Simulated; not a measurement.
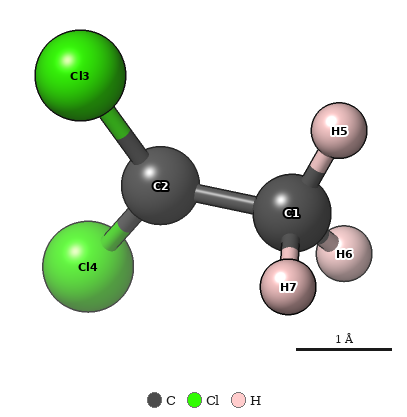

Figure 1. The input geometry (ball-and-stick view, seen at a tilt; atoms are numbered from 1 in the order of the input).

Run report: C2H3Cl2 (charge +1), single-point calculation

The run: single-point calculation of C2H3Cl2, charge +1. Method and program: RHF-CCSD(T), frozen core/def2-TZVPP.

The geometry comes from this level: PBE0-D4/def2-TZVP.

**The input**
```yaml
crystal:
  periodic: [false, false, false]
  atoms:
    - {symbol: C, position_ang: [-0.017679, 0.698227, 0.106256]}
    - {symbol: C, position_ang: [-0.019751, -0.749804, -0.066196]}
    - {symbol: Cl, position_ang: [1.087068, -1.686637, 0.702544]}
    - {symbol: Cl, position_ang: [-1.101467, -1.472813, -1.066603]}
    - {symbol: H, position_ang: [0.403715, 0.987432, 1.069304]}
    - {symbol: H, position_ang: [-1.005319, 1.125118, -0.069821]}
    - {symbol: H, position_ang: [0.653432, 1.098478, -0.675484]}
basis:
  gaussian: {orbitals: def2-TZVPP}
total_charge: 1
correlation: {method: ccsd_t}
```

Run as:
```bash
dft run in.yaml --threads 2 --pin off --events-out ev --progress --plain --max-ram 4352MiB
```

**Log**
```
Functional definition: HF
  name "HF"
  cite "Fock, Z. Phys. 61, 126 (1930) doi:10.1007/BF01340294"
  parent pbe
  exchange = exact_x
  correlation = 0
1116 factors; integrals over basis functions are off by at most 9.9e-4 eV
mean field evaluation 1: about -27105.8691 eV, gradient 3.0e1 eV
mean field evaluation 2: about -27106.1454 eV, gradient 3.0e1 eV
mean field evaluation 4: about -27108.4007 eV, gradient 3.1e0 eV
mean field evaluation 8: about -27108.4474 eV, gradient 4.4e-1 eV
mean field evaluation 16: about -27108.4485 eV, gradient 2.2e-6 eV
mean field -27108.44851803 eV, -996.2171082711 hartree, gradient 2.2e-6 eV, S^2 0.000000; 0 other end points of the search recorded, 0 dependent functions left out
12 core orbitals not correlated: weight in the atoms' cores, before any rotation towards them, 1.000 or more for the frozen orbitals, at most 0.000 for the correlated occupied ones
reference -27108.44851803 eV, -996.2171082711 hartree; 12, 12 occupied and 164, 164 virtual orbitals, 1116 factors
second order -18.89436963 eV of doubles, -0.00000000 eV of singles
cycle   1  -19.45764518 eV  change   -5.6e-1 eV  update   1.1e-1
cycle   2  -19.95776894 eV  change   -5.0e-1 eV  update   3.4e-2
cycle   3  -20.09453458 eV  change   -1.4e-1 eV  update   2.1e-2
cycle   4  -20.08213860 eV  change    1.2e-2 eV  update   6.9e-3
cycle   5  -20.07882350 eV  change    3.3e-3 eV  update   3.0e-3
cycle   6  -20.07903479 eV  change   -2.1e-4 eV  update   7.7e-4
cycle   7  -20.07885327 eV  change    1.8e-4 eV  update   3.7e-4
cycle   8  -20.07894965 eV  change   -9.6e-5 eV  update   1.4e-4
cycle   9  -20.07898964 eV  change   -4.0e-5 eV  update   5.8e-5
cycle  10  -20.07897188 eV  change    1.8e-5 eV  update   1.4e-5
```

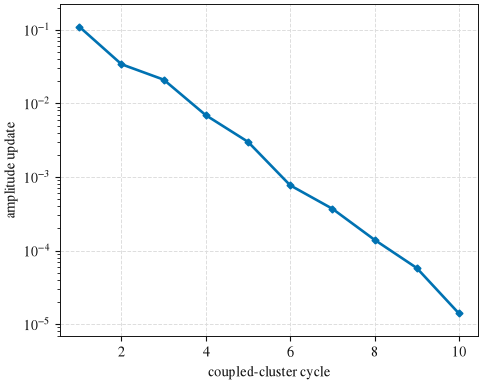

Figure 2. Convergence of the coupled-cluster equations: amplitude update against the coupled-cluster cycle. The residual falls at every step.

```
perturbative correction -0.96591728 eV, -0.0354968053 hartree
Total energy: -27129.49340719 eV, -996.9904936832 hartree
```

**Summary**

```csv
quantity,value
outcome,converged
total energy,−27129.4934 eV
mean-field energy,−27108.4485 eV
CCSD correlation,−20.0790 eV
(T) correction,−0.9659 eV
T1 diagnostic,0.017
SCF solution under orbital rotations,stable
hardware,"2 threads of Arm Neoverse V2, 95 GiB of memory available, shared host"
wall time,58 s (CPU time 1.8 min)
peak memory,1.9 GiB
```
